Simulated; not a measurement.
# NbAs: density of states, PBE, r²SCAN and RPBE

NbAs, tetragonal, space group I4₁md (No. 109); a = 3.452 Å and c = 11.680 Å. The same cell was run with PBE, r²SCAN and RPBE. Each set counts from its own Fermi level. Curves are smoothed (Gaussian, σ = 0.1 eV).

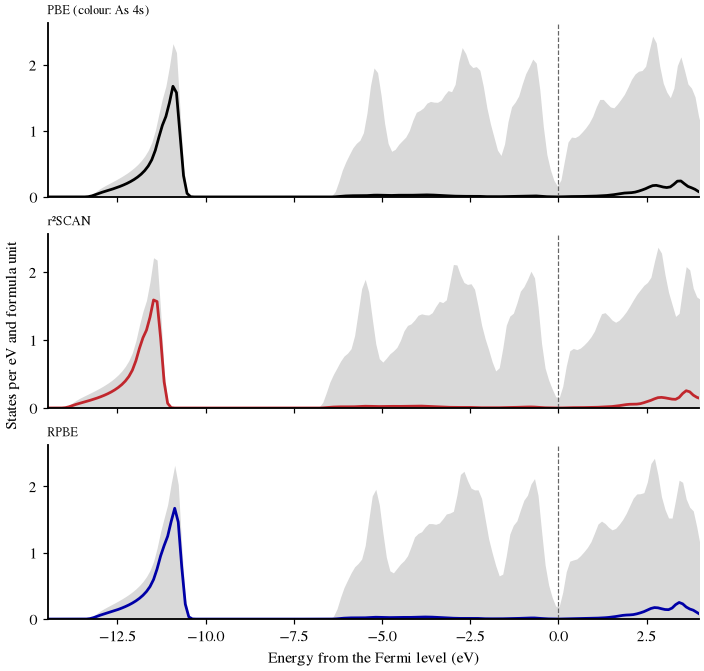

Means are taken over the group of filled bands that holds most of a shell.

| level | states at the Fermi level (per eV and formula unit) | mean energy of filled As 4s (eV) | mean energy of filled As 4p (eV) | mean energy of filled Nb 4d (eV) |
| --- | --- | --- | --- | --- |
| PBE | 0.058 | −11.29 | −3.56 | −2.41 |
| r²SCAN | 0.051 | −11.86 | −3.80 | −2.56 |
| RPBE | 0.058 | −11.27 | −3.57 | −2.41 |

Counted from the Fermi level, the filled As 4s states lie at −11.27 eV on average with RPBE and at −11.86 eV with r²SCAN.

Unless a measurement is named, the values are calculated.

Measured cost of the runs behind these results (SCF, bands and DOS, NbAs, 4 atoms, k-mesh 14×14×14, dense mesh 24×24×24), all on 2 threads of Intel Xeon Platinum 8488C (Sapphire Rapids), shared host:

| level | cutoff | wall time |
| --- | --- | --- |
| PBE | 420 eV | 87 s |
| r2SCAN | 500 eV | 2.7 min |
| RPBE | 420 eV | 87 s |
